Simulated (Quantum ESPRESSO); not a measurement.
# Counting the atoms in a cell of BaRh₂P₂

BaRh₂P₂ in the tetragonal space group I4/mmm; a = 3.881 Å and c = 12.497 Å. The picture shows the structure after relaxing cell and atoms with LDA in Quantum ESPRESSO.

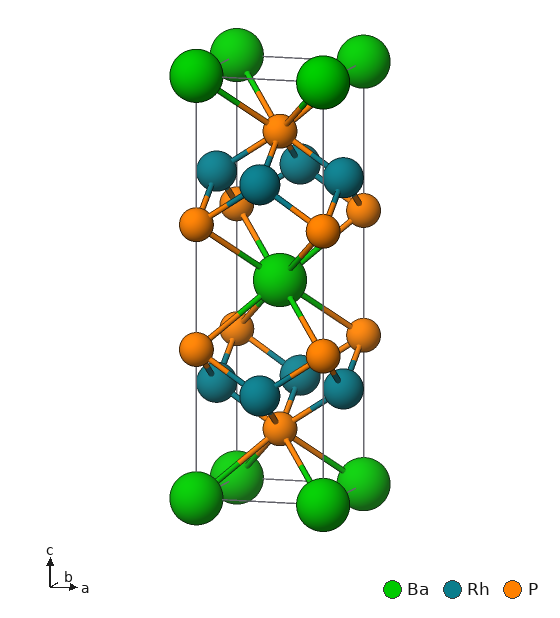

An atom on a face belongs half to this cell, one on an edge a quarter and one at a corner an eighth, since the neighbouring cells share it. That gives:

| element | place | drawn | share of each | atoms |
| --- | --- | --- | --- | --- |
| Ba | at a corner | 8 | 1/8 | 1 |
| Ba | inside | 1 | 1 | 1 |
| Rh | on a face | 8 | 1/2 | 4 |
| P | on an edge | 8 | 1/4 | 2 |
| P | inside | 2 | 1 | 2 |

So the cell holds 2 Ba, 4 Rh and 4 P, which is two formula units of BaRh₂P₂.

Its volume is 188.22 Å³ and the atoms in it weigh 810.17 u, so the density is 810.17 × 1.6605 / 188.22 = 7.15 g/cm³.

The run (Quantum ESPRESSO's pw.x, cell relaxation, LDA, BaP2Rh2, 5 atoms, k-mesh 10×10×10, cutoff 612.3 eV) took 8.5 min on 8 MPI ranks of Arm Neoverse V2, shared host.

[This study's Quantum ESPRESSO runs used version 7.5.]
